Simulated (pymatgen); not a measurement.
# Site occupancy in a powder pattern: Sc for Ga in GaCl₂

GaCl₂ (space group Pnna, No. 52), with a = 7.223 Å, b = 9.721 Å and c = 9.542 Å. Kinematic patterns for neutrons of 1 Å, with 30 % of the Ga atoms replaced at random by Sc. Each pattern is scaled to its strongest line.

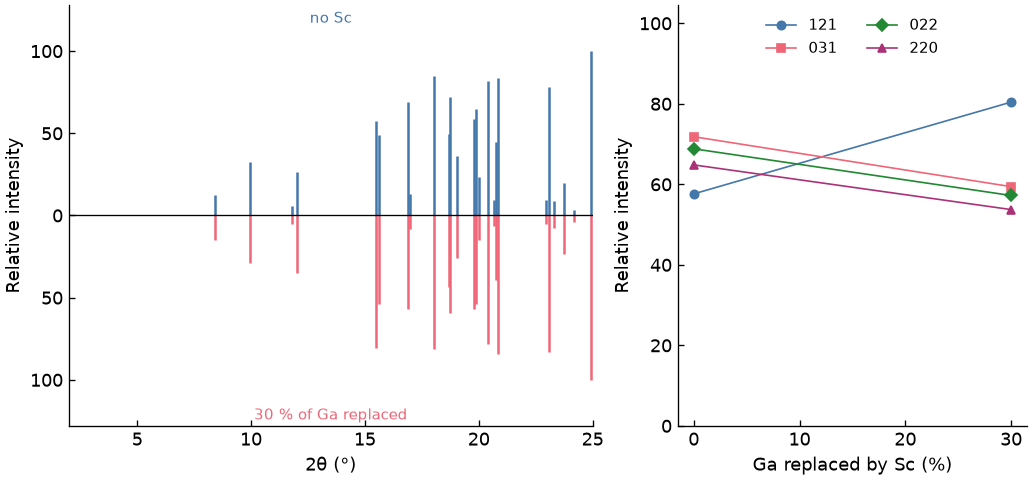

(121) at 15.47° changes most, from 58 % of the strongest line to 80 %. For neutrons Ga has a scattering length of 7.3 fm and Sc one of 12.3 fm, so the site's average goes to 8.8 fm. The cell was kept fixed, so the lines stay where they are; in a real solid solution the lattice constants would change too and shift them.

Unless a measurement is named, the values are calculated.

What the underlying runs cost (pymatgen, neutron powder pattern, GaCl2): 2 runs, 1.9 s each, on 1 thread of Arm Neoverse N1, shared host.
